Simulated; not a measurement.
# K2FeO3: one candidate of a structure search, part 2 of 3

Aim: relax a trial structure of K2FeO3 and see where it ends.

DFT PBE, scalar-relativistic, plane waves, PAW. Earlier steps stand in the parts before.

## 3. Full relaxation

File input.yaml:

```yaml
crystal:
  lattice:
    - [5.60649903, 0.0, 0.0]
    - [-2.80324952, 4.85537059, 0.0]
    - [0.0, 0.0, 4.11717105]
  atoms:
    - { symbol: K, position: [0.66666667, 0.33333333, 0.0] }
    - { symbol: K, position: [0.33333333, 0.66666667, 0.0] }
    - { symbol: Fe, position: [0.0, 0.0, 0.0], spin: 3.87 }
    - { symbol: O, position: [0.0, 0.5, 0.5], spin: -1.08 }
    - { symbol: O, position: [0.5, 0.0, 0.5], spin: -1.08 }
    - { symbol: O, position: [0.5, 0.5, 0.5], spin: -1.08 }
basis:
  ecutwfc: 420
kpoints:
  mp_grid: { grid: [12, 12, 10] }
hamiltonian:
  xc: pbe
scf:
  occupations: { method: gaussian, width: 0.1 }
output:
  forces: true
  stress: true
  eigenvalues: true
  populations: true
  write_density: true
  write_potential: true
  elf: true
  volumetric_format: npy
magnetization:
  spin_polarized: true
relax:
  adjacent_minimum: "off"
  f_tol: 0.01
  max_steps: 80
  cell: { stress_tol: 0.05 }
```

Started as:

```sh
> dft run input.yaml --threads 1 --pin off --max-ram 2560MiB --backend cpu --events-out ev --progress --plain --runs-dir out
```

The program printed:

```text
Warning: RAYON_NUM_THREADS=1 ignored (pool sized by the plan → 1); use --threads N
Engine: dft, x86_64-unknown-linux-gnu
Pseudopotentials: kind: paw
Pseudopotential: K, paw, valence charge 9, recommended cutoff 420 eV (normal), K.paw
Pseudopotential: Fe, paw, valence charge 16, recommended cutoff 420 eV (normal), Fe.paw
Pseudopotential: O, paw, valence charge 6, recommended cutoff 420 eV (normal), O.paw
Functional definition: PBE
  parameter kappa = 0.804
  parameter beta = 0.06672455060314922
  exchange = pbe_x(kappa = kappa, mu = beta*pi^2/3)
  correlation = pbe_c(beta = beta)
Crystal: 6 atoms, lattice volume = 112.076 Å³
Basis set: ecut = 420 eV, 2221 PW (Γ), exchange–correlation on 80×80×60 points (8 copies of the dense FFT grid, shifted against one another)
Bands: 36, of which v1, the nominal top of the filled ones, is band 26 counted from 1 (25 counted from 0)
Symmetry: 24 space group operations
Space group: P6/mmm (ITA 191), of the structure as read, at distance tolerance 4.8e-5 Å
Magnetic group: BNS 191.233 (UNI 1463), of the structure as read, at distance tolerance 4.8e-5 Å
k-points: 114 of 1440
Non-local potential: K, projectors of the file, l = 0: 3, l = 1: 2, l = 2: 2
Non-local potential: Fe, projectors of the file, l = 0: 3, l = 1: 2, l = 2: 3, l = 3: 1
Non-local potential: O, projectors of the file, l = 0: 2, l = 1: 2, l = 2: 1
PAW form: soft (Blöchl's): semilocal exchange-correlation on the pseudo side does not see the compensation charge
PAW one-centre angular grid: K, 110 points (default); XC on 64 Gauss nodes
PAW one-centre angular grid: Fe, 590 points (default); XC on 64 Gauss nodes
PAW one-centre angular grid: O, 110 points (default); XC on 64 Gauss nodes
Initial density: superposition of atomic densities (chi_scale 0.1, normalization cell, long waves kept (reshape's long-wave potential 0.01 eV rms))
Starting moments: Σ|m| = 7.11 μB on 4 of 6 sites
Initial wavefunctions: pseudopotential atomic-orbital guess
Functional: x = pbe(κ = 0.804, μ = 0.2195149727645171), c = pbe(β = 0.06672455060314922)
SCF iter   1: F=—  HF=-9250.952107 eV  |F-HF|=—  |Δ(HF+E_count)|=         —  Δρ=9.39e-2 (↑8.12e-2 ↓9.39e-2)  dr2=3.38e1  dr2_m=8.83e-1  M=-0.360 μB ∫|m|=6.745 μB  β_m=0.30  ethr=3.10e-3  ⟨swp⟩=8.2  Hψ=37470  notcnv=0  defer=49
Mixer restart at iter 1: flushing history
preconditioner: auto → Kerker (q_TF=auto, 2.401 Å⁻¹)  [metal: Δε(μ)=0.002 eV  Ē_g=11.030 eV  σ=0.100 eV  W_gap=0.01  n_scr=26 (ndim 8)  ℏωp=22.2 eV  f_vac=0.000  D(μ)=14.05/eV (n_scr^D=216)]
spin=Collinear: Kerker preconditioning applied to the charge; magnetization (m = ρ↑ − ρ↓) channel mixes plain (no charge-response kernel on spin).
SCF iter   2: F=—  HF=-9247.751334 eV  |F-HF|=—  |Δ(HF+E_count)|=    3.20e0  Δρ=4.14e-2 (↑4.14e-2 ↓3.45e-2)  dr2=7.07e0  dr2_m=4.00e-1  M=0.082 μB ∫|m|=6.956 μB  β_m=0.39  ethr=3.10e-3  ⟨swp⟩=3.0  Hψ=18752  notcnv=0  defer=584
SCF iter   3: F=—  HF=-9246.232706 eV  |F-HF|=—  |Δ(HF+E_count)|=    1.52e0  Δρ=1.80e-2 (↑1.80e-2 ↓1.71e-2)  dr2=1.35e0  dr2_m=1.08e-1  M=0.383 μB ∫|m|=6.865 μB  β_m=0.53  ethr=3.10e-3  ⟨swp⟩=2.7  Hψ=15615  notcnv=0  defer=631
SCF iter   4: F=—  HF=-9246.839787 eV  |F-HF|=—  |Δ(HF+E_count)|=   6.07e-1  Δρ=1.26e-2 (↑1.19e-2 ↓1.26e-2)  dr2=8.72e-1  dr2_m=2.94e-2  M=0.803 μB ∫|m|=6.764 μB  β_m=0.66  ethr=2.60e-3  ⟨swp⟩=2.5  Hψ=15293  notcnv=0  defer=772
SCF iter   5: F=—  HF=-9247.023321 eV  |F-HF|=—  |Δ(HF+E_count)|=   1.84e-1  Δρ=8.21e-3 (↑4.94e-3 ↓8.21e-3)  dr2=4.12e-1  dr2_m=1.37e-2  M=0.907 μB ∫|m|=6.754 μB  β_m=0.83  ethr=1.68e-3  ⟨swp⟩=2.6  Hψ=12424  notcnv=0  defer=772
SCF iter   6: F=—  HF=-9246.910521 eV  |F-HF|=—  |Δ(HF+E_count)|=   1.13e-1  Δρ=7.87e-3 (↑5.13e-3 ↓7.87e-3)  dr2=1.06e-1  dr2_m=1.91e-2  M=0.797 μB ∫|m|=6.845 μB  β_m=0.92  ethr=7.91e-4  ⟨swp⟩=3.1  Hψ=14836  notcnv=0  defer=756
SCF iter   7: F=—  HF=-9246.961495 eV  |F-HF|=—  |Δ(HF+E_count)|=         —  Δρ=7.51e-3 (↑3.92e-3 ↓7.51e-3)  dr2=1.04e-1  dr2_m=1.57e-2  M=0.682 μB ∫|m|=6.866 μB  β_m=0.92  ethr=2.04e-4  ⟨swp⟩=2.0  Hψ=11278  notcnv=0  defer=756
Mixer restart at iter 7: flushing history
SCF iter   8: F=—  HF=-9246.987257 eV  |F-HF|=—  |Δ(HF+E_count)|=   2.58e-2  Δρ=6.48e-3 (↑6.48e-3 ↓5.38e-3)  dr2=8.46e-2  dr2_m=1.46e-3  M=0.800 μB ∫|m|=6.846 μB  β_m=0.72  ethr=2.01e-4  ⟨swp⟩=2.8  Hψ=15957  notcnv=0  defer=756
SCF iter   9: F=—  HF=-9246.972106 eV  |F-HF|=—  |Δ(HF+E_count)|=   1.52e-2  Δρ=1.54e-3 (↑5.78e-4 ↓1.54e-3)  dr2=5.29e-3  dr2_m=6.05e-4  M=0.724 μB ∫|m|=6.845 μB  β_m=0.77  ethr=1.63e-4  ⟨swp⟩=2.0  Hψ=17256  notcnv=0  defer=756
SCF iter  10: F=—  HF=-9246.972817 eV  |F-HF|=—  |Δ(HF+E_count)|=   7.11e-4  Δρ=1.06e-3 (↑6.98e-4 ↓1.06e-3)  dr2=1.84e-3  dr2_m=2.49e-4  M=0.765 μB ∫|m|=6.836 μB  β_m=0.79  ethr=1.02e-5  ⟨swp⟩=2.0  Hψ=11267  notcnv=0  defer=756
SCF iter  11: F=—  HF=-9246.973078 eV  |F-HF|=—  |Δ(HF+E_count)|=   2.61e-4  Δρ=8.45e-4 (↑5.80e-4 ↓8.45e-4)  dr2=1.63e-3  dr2_m=1.36e-4  M=0.771 μB ∫|m|=6.837 μB  β_m=0.90  ethr=3.53e-6  ⟨swp⟩=1.0  Hψ=8216  notcnv=0  defer=756
SCF iter  12: F=—  HF=-9246.973252 eV  |F-HF|=—  |Δ(HF+E_count)|=   1.74e-4  Δρ=1.61e-4 (↑1.61e-4 ↓1.51e-4)  dr2=6.32e-5  dr2_m=1.34e-5  M=0.763 μB ∫|m|=6.840 μB  β_m=0.95  ethr=3.13e-6  ⟨swp⟩=2.0  Hψ=9451  notcnv=0  defer=756
SCF iter  13: F=—  HF=-9246.973267 eV  |F-HF|=—  |Δ(HF+E_count)|=   1.49e-5  Δρ=6.76e-5 (↑4.51e-5 ↓6.76e-5)  dr2=1.36e-5  dr2_m=9.68e-7  M=0.766 μB ∫|m|=6.840 μB  β_m=0.95  ethr=1.21e-7  ⟨swp⟩=2.0  Hψ=12140  notcnv=0  defer=756
SCF iter  14: F=—  HF=-9246.973272 eV  |F-HF|=—  |Δ(HF+E_count)|=   5.22e-6  Δρ=4.05e-5 (↑1.95e-5 ↓4.05e-5)  dr2=4.04e-6  dr2_m=2.79e-7  M=0.766 μB ∫|m|=6.841 μB  β_m=0.97  ethr=2.62e-8  ⟨swp⟩=2.1  Hψ=11211  notcnv=0  defer=756
SCF iter  15: F=—  HF=-9246.973272 eV  |F-HF|=—  |Δ(HF+E_count)|=   2.19e-7  Δρ=4.19e-6 (↑3.52e-6 ↓4.19e-6)  dr2=4.15e-8  dr2_m=9.43e-9  M=0.766 μB ∫|m|=6.841 μB  β_m=0.99  ethr=7.76e-9  ⟨swp⟩=2.0  Hψ=9689  notcnv=0  defer=756
SCF iter  16: F=—  HF=-9246.973272 eV  |F-HF|=—  |Δ(HF+E_count)|=   3.85e-8  Δρ=8.38e-6 (↑2.56e-6 ↓8.38e-6)  dr2=1.23e-7  dr2_m=1.68e-8  M=0.765 μB ∫|m|=6.841 μB  β_m=0.99  ethr=7.98e-11  ⟨swp⟩=2.0  Hψ=14057  notcnv=0  defer=756
SCF iter  17: F=—  HF=-9246.973272 eV  |F-HF|=—  |Δ(HF+E_count)|=   2.08e-9  Δρ=2.25e-6 (↑1.02e-6 ↓2.25e-6)  dr2=1.02e-8  dr2_m=9.58e-10  M=0.766 μB ∫|m|=6.841 μB  β_m=0.99  ethr=7.98e-11  ⟨swp⟩=2.0  Hψ=9689  notcnv=0  defer=756
SCF iter  18: F=-9246.973272 eV  HF=-9246.973272 eV  |F-HF|=1.58e-9  |Δ(HF+E_count)|=  7.46e-11  Δρ=1.25e-6 (↑4.12e-7 ↓1.25e-6)  dr2=2.17e-9  dr2_m=4.57e-10  M=0.766 μB ∫|m|=6.841 μB  ethr=1.97e-11  ⟨swp⟩=12.9  Hψ=51250  notcnv=0
SCF 1 converged in 18 iterations: F = -9246.973272 eV  dr2 = 2.17e-9
relax step   1: F+E_penalty+E_count = -9246.97327236 eV  Δ(F+E_penalty+E_count) = +0.000e0 eV  max|allowed force component| = 7.903e-18 eV/Å  Δτ_max = 0.0000 Å  P = +1.035 GPa  Ω = 112.076 Å³  (18 SCF iters, dr2 threshold 1.00e-7 eV, accepted)
[... from here on, the SCF cycles and remarks between the steps are left out ...]
relax step   2: F+E_penalty+E_count = -9247.24470038 eV  Δ(F+E_penalty+E_count) = -2.714e-1 eV  max|allowed force component| = 5.782e-19 eV/Å  Δτ_max = 0.0000 Å  P = +0.946 GPa  Ω = 115.544 Å³  energy of the carried Pulay correction = -4.504e-3 eV  (11 SCF iters, dr2 threshold 6.00e-7 eV, accepted)
relax step   3: F+E_penalty+E_count = -9247.29545898 eV  Δ(F+E_penalty+E_count) = -5.076e-2 eV  max|allowed force component| = 1.156e-18 eV/Å  Δτ_max = 0.0000 Å  P = +0.164 GPa  Ω = 119.741 Å³  energy of the carried Pulay correction = -1.136e-2 eV  (12 SCF iters, dr2 threshold 6.00e-7 eV, accepted)
relax step   4: F+E_penalty+E_count = -9247.29496503 eV  Δ(F+E_penalty+E_count) = +4.940e-4 eV  max|allowed force component| = 2.891e-18 eV/Å  Δτ_max = 0.0000 Å  P = -0.004 GPa  Ω = 120.444 Å³  energy of the carried Pulay correction = -1.258e-2 eV  (9 SCF iters, dr2 threshold 1.57e-7 eV, accepted)
relax step   5: F+E_penalty+E_count = -9247.35114264 eV  Δ(F+E_penalty+E_count) = -5.618e-2 eV  max|allowed force component| = 3.951e-18 eV/Å  Δτ_max = 0.0000 Å  P = +0.648 GPa  Ω = 120.444 Å³  stress off target by 9.83e-1 GPa  SCF on the basis re-selected at this cell (its energy is not comparable with the rows above)  (15 SCF iters)
relax step   6: F+E_penalty+E_count = -9247.36127959 eV  Δ(F+E_penalty+E_count) = -1.014e-2 eV  max|allowed force component| = 1.783e-18 eV/Å  Δτ_max = 0.0000 Å  P = +0.290 GPa  Ω = 123.171 Å³  energy of the carried Pulay correction = -4.916e-3 eV  (10 SCF iters, dr2 threshold 6.00e-7 eV, accepted)
relax step   7: F+E_penalty+E_count = -9247.35956084 eV  Δ(F+E_penalty+E_count) = +1.719e-3 eV  max|allowed force component| = 1.349e-18 eV/Å  Δτ_max = 0.0000 Å  P = +0.012 GPa  Ω = 125.048 Å³  energy of the carried Pulay correction = -9.155e-3 eV  (9 SCF iters, dr2 threshold 3.62e-7 eV, accepted)
relax step   8: F+E_penalty+E_count = -9247.36989798 eV  Δ(F+E_penalty+E_count) = -1.034e-2 eV  max|allowed force component| = 8.674e-19 eV/Å  Δτ_max = 0.0000 Å  P = +0.024 GPa  Ω = 125.048 Å³  stress off target by 8.16e-2 GPa  SCF on the basis re-selected at this cell (its energy is not comparable with the rows above)  (15 SCF iters)
relax step   9: F+E_penalty+E_count = -9247.36969363 eV  Δ(F+E_penalty+E_count) = +2.044e-4 eV  max|allowed force component| = 5.301e-19 eV/Å  Δτ_max = 0.0000 Å  P = +0.008 GPa  Ω = 125.368 Å³  energy of the carried Pulay correction = -4.191e-4 eV  (10 SCF iters, dr2 threshold 1.67e-8 eV, accepted)
relax step  10: F+E_penalty+E_count = -9247.37011189 eV  Δ(F+E_penalty+E_count) = -4.183e-4 eV  max|allowed force component| = 4.819e-19 eV/Å  Δτ_max = 0.0000 Å  P = +0.007 GPa  Ω = 125.368 Å³  stress off target by 1.29e-2 GPa  SCF on the basis re-selected at this cell (its energy is not comparable with the rows above)  (12 SCF iters)
basis re-selected at this cell: Δ(F+E_penalty+E_count) = -4.183e-4 eV, ΔP = -0.001 GPa vs the last step (what re-selecting the basis moved, of the pressure what is left beyond the Pulay correction that the steps carried, after the strain that the cell walked since its last selection, with what the two solves' SCF thresholds leave and, on support functions, any second-order correction that the steps lacked; it is no measure of the basis error at this ecutwfc). This SCF's stress stands 1.29e-2 GPa from its target on what of the cell is left free (relax.cell.stress_tol is 5.00e-2 GPa) and its largest allowed force component is 4.82e-19 eV/Å (relax.f_tol is 1.00e-2 eV/Å): within both
SCF converged after 12 iterations
Magnetization: 0.8733 μB (26.4367 up, 25.5633 down)
Absolute magnetization: 6.9092 μB (∫|ρ↑−ρ↓|, with the PAW one-centre terms)
Spin contamination: 2.7554 ħ² per cell (⟨S²⟩ above its minimum at these occupations)
Per-site moments (μB) at R_I (Å): [(-0.004045856442373446, 1.072258099434058), (-0.004045856442373311, 1.072258099434058), (3.6751604870180885, 1.4750488036053973), (-0.9653489009486352, 1.072258099434058), (-0.9653489009486346, 1.072258099434058), (-0.9653489009486341, 1.0722580994340583)]
Free energy (F): -9247.370112 eV
Harris-Foulkes:  -9247.370112 eV  (|F-HF|=9.09e-12)
Internal energy: -9247.305959 eV  (E = F + TS)
E sigma→0 (E₀):  -9247.338035 eV
Entropy (-TS):   -0.064153 eV (-10.692 meV/atom)
Fermi energy:    3.162234 eV
--- Per-component energies (eV) ---
  E_band       = -701.162724
  E_kinetic    = 1361.106091
  E_local      = -5423.835676  (includes V_loc(G=0)·N_el)
  E_nonlocal   = 409.275240
  E_hartree    = 2088.858602
  E_xc         = -598.398251
  E_vxc        = -748.461673  (∫ρ·V_xc dr)
  E_paw        = -3411.671477  (= ΣΔE_a)
  E_vpaw       = -476.971380  (= ΣTr[D̂ρ^β])
  E_aug_tail   = 0.007636  (compensation charges beyond the density's cutoff)
  E_ewald      = -3672.648124
  E_smearing   = -0.064153  (= −TS)
  E_closure    = -0.000000  (closes the sum)
  Σ components = -9247.370112   (vs F -9247.370112, Δ=0.00e0)
--- Forces (eV/Å), atoms counted from 1 ---
  atom   1  K      0.00000000     0.00000000     0.00000000
  atom   2  K      0.00000000    -0.00000000     0.00000000
  atom   3  Fe     0.00000000    -0.00000000     0.00000000
  atom   4  O      0.00000000     0.00000000     0.00000000
  atom   5  O     -0.00000000     0.00000000     0.00000000
  atom   6  O      0.00000000    -0.00000000     0.00000000
  max |Σ_I F_I| component: 5.78e-19 eV/Å
--- Stress (GPa, compression-positive) ---
        0.012906      -0.000000       0.000000
       -0.000000       0.012906       0.000000
        0.000000       0.000000      -0.006079
  P = ⅓ Tr σ = 0.0066 GPa (0.066 kbar)
--- Band table (eV; the first three rows and the last of 228) ---
  k-point 0 ↑: bands = ["-86.0416", "-52.3625", "-52.3625", "-51.6950", "-24.2624", "-24.1789", "-11.8212", "-11.7813", "-11.7813", "-7.7639", "-7.7639", "-7.6627", "-7.6299", "-7.6299", "-7.4857", "-0.0389", "-0.0389", "0.0221", "0.0221", "0.7850", "1.5562", "1.8608", "2.0938", "2.0938", "2.6352", "2.6352", "3.0439", "3.5978", "4.0227", "4.0227", "7.7078", "7.7078", "10.7686", "11.6339", "12.2435", "12.4623"]
[... 3 lines left out ...]
--- Relaxed structure (7 steps of the walk, 7 accepted, 3 SCFs on fresh bases) ---
  F+E_penalty+E_count = -9247.37011189 eV   max|allowed force component| = 4.819e-19 eV/Å   (the final SCF, on the basis selected at the relaxed cell)
  cell:  # Å, volume = 125.3677 Å³
    - [6.1935987187593575, 3.1890453496423573e-9, 0.0]
    - [-3.0967993621414727, 5.363813829697832, 0.0]
    - [0.0, 0.0, 3.7737137358038364]
  atoms:
    - { symbol: K, position: [0.6666666666666667, 0.3333333333333334, 0.0] }
    - { symbol: K, position: [0.3333333333333333, 0.6666666666666667, 0.0] }
    - { symbol: Fe, position: [9.117383247107472e-35, -1.562364191374601e-36, 0.0] }
    - { symbol: O, position: [0.0, 0.5000000000000001, 0.5000000000000001] }
    - { symbol: O, position: [0.5000000000000001, 0.0, 0.5000000000000001] }
    - { symbol: O, position: [0.5, 0.5000000000000001, 0.5000000000000001] }
--- Löwdin populations: 6 sites ---
  site symbol       q [e]    m [muB]
     0      K      8.2338     0.0308
     1      K      8.2338     0.0308
     2     Fe     15.1947     3.7827
     3      O      6.6795    -1.0155
     4      O      6.6795    -1.0155
     5      O      6.6795    -1.0155
  spilling = 0.005755 (of n_electrons = 52.000000)
```

Wall time 25 min (1 thread of Intel Xeon at 2.50GHz (Skylake/Cascade Lake), shared host); peak memory 0.97 GiB.

Relaxation path:

```
step  E - E(step 1) (eV/cell)  largest force component (eV/Å)  pressure (GPa)  volume (Å³)
   1                   0.0000                          0.0000            1.03       112.08
   2                  -0.2714                          0.0000            0.95       115.54
   3                  -0.3222                          0.0000            0.16       119.74
   4                  -0.3217                          0.0000            0.00       120.44
   5                  -0.3779                          0.0000            0.65       120.44
   6                  -0.3880                          0.0000            0.29       123.17
   7                  -0.3863                          0.0000            0.01       125.05
   8                  -0.3966                          0.0000            0.02       125.05
   9                  -0.3964                          0.0000            0.01       125.37
  10                  -0.3968                          0.0000            0.01       125.37
```

Step 1 is the start. Steps 5, 8, 10 each repeat the geometry before them on a plane-wave basis chosen anew, so the energy can jump there without any move. The walk judges its steps with a correction for the finite basis (Pulay term) that this column leaves out, so accepted steps can climb here and lower ones be refused.

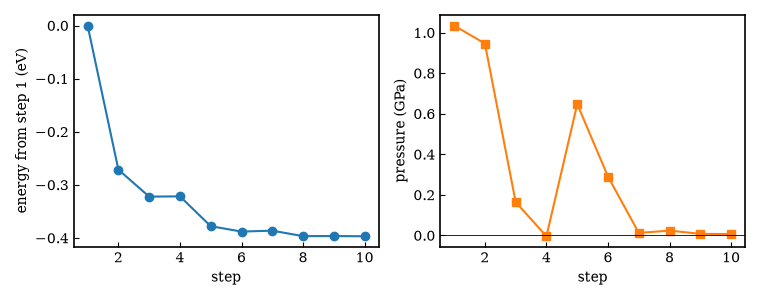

Energy and pressure along the relaxation.

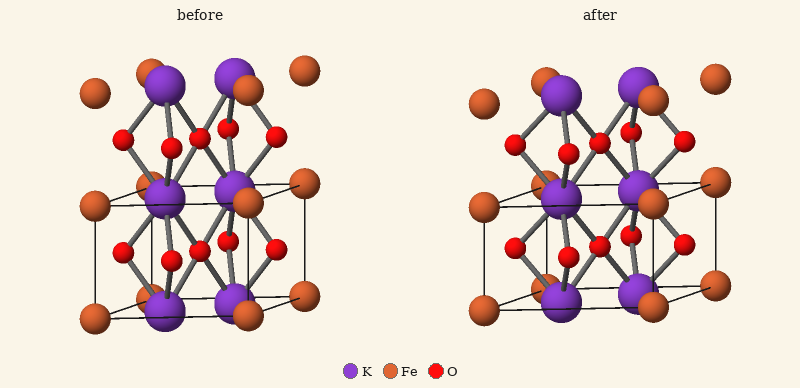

The structure before (left) and after (right) the relaxation, drawn at the same scale.

|  | before | after | change |
| --- | --- | --- | --- |
| a (Å) | 5.606 | 6.194 | +10.5 % |
| b (Å) | 5.606 | 6.194 | +10.5 % |
| c (Å) | 4.117 | 3.774 | -8.3 % |
| volume (Å³/atom) | 18.68 | 20.89 | +11.9 % |
| shortest distance (Å) | 2.619 | 2.599 | -0.7 % |
| space group (0.01 Å) | P6/mmm | P6/mmm | same |

Forces and stress were held to the start's 24 operations: a distortion of lower symmetry was not tested.

Per atom:

```csv
atom,moment in the atom's sphere (μB),Löwdin electrons
K1,0.00,8.23
K2,0.00,8.23
Fe3,3.68,15.19
O4,-0.97,6.68
O5,-0.97,6.68
O6,-0.97,6.68
```

The Löwdin counts miss 0.30 of the 52 electrons, which the atomic orbitals do not span, so they are no charges.

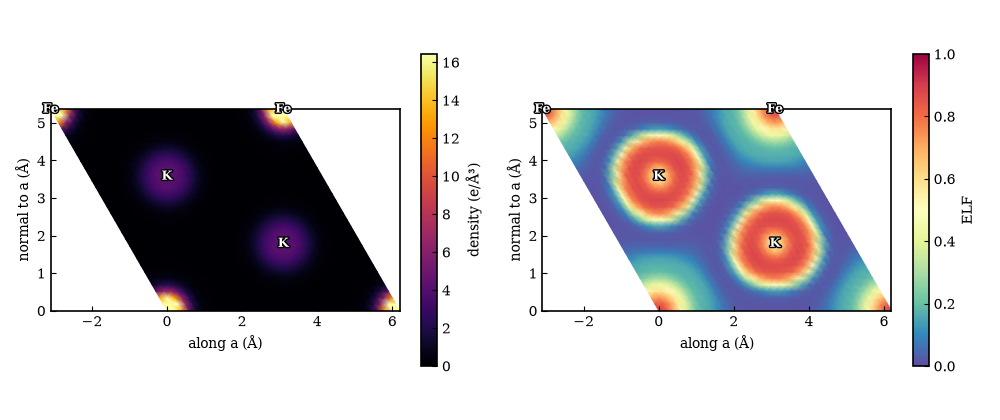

Density (left) and ELF (right) in a lattice plane of the grid's cell (edges 6.19 and 6.19 Å, at 0.000 of the third edge), which holds K and Fe. Only atoms in the plane are labelled; the density scale stops at 16.44 e/Å³. Both are smooth fields of the valence electrons: close to the nuclei they are not physical.

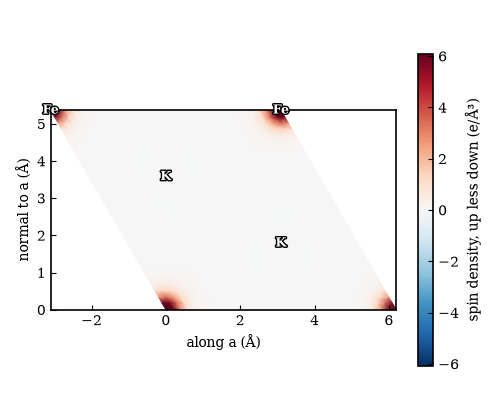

Spin density in a lattice plane of the grid's cell (edges 6.19 and 6.19 Å, at 0.000 of the third edge), which holds K and Fe.

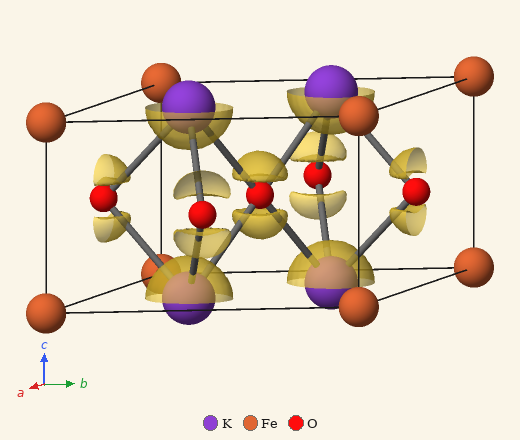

Surface of ELF = 0.83, drawn in one cell.

The highest ELF values outside the cores: 0.89 beside O, off the lines to its neighbours, 0.7 Å from O.

(Continued in part 3 of 3.)
